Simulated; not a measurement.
# BaO₂: zone-centre modes as displacements

BaO₂, tetragonal, space group I4/mmm (No. 139), a = 3.734 Å and c = 6.640 Å. The arrows show how the atoms move in three of the vibrations at the zone centre; half a period later all arrows turn round. Modes computed with LDA by linear response (a plane-wave cutoff of 420 eV and 10 × 10 × 10 k-points), at the computed lattice constants.

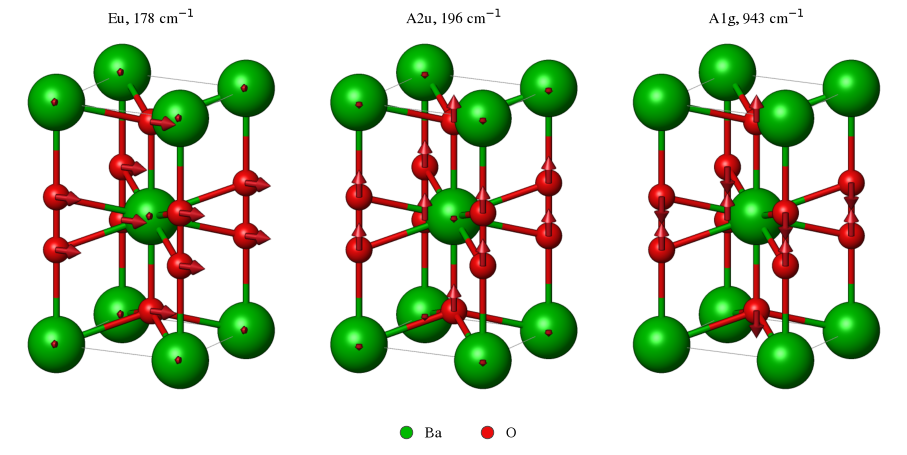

- The Eu mode at 178 cm⁻¹ is twofold, so the motion can also point elsewhere; in it O has 81 % of the kinetic energy. It absorbs infrared light.
- The A2u mode at 196 cm⁻¹: O has 81 % of the kinetic energy.
- The A1g mode at 943 cm⁻¹: the Ba atom stays at rest and the O atoms move. It absorbs no infrared light.
- For polar vibrations these are the transverse frequencies; the longitudinal partner, which the crystal's own electric field lifts, lies higher.

The run (DFPT phonons, LDA, BaO2, 3 atoms, k-mesh 10×10×10, cutoff 420 eV) took 70 s on 2 threads of Arm Neoverse V2, shared host.
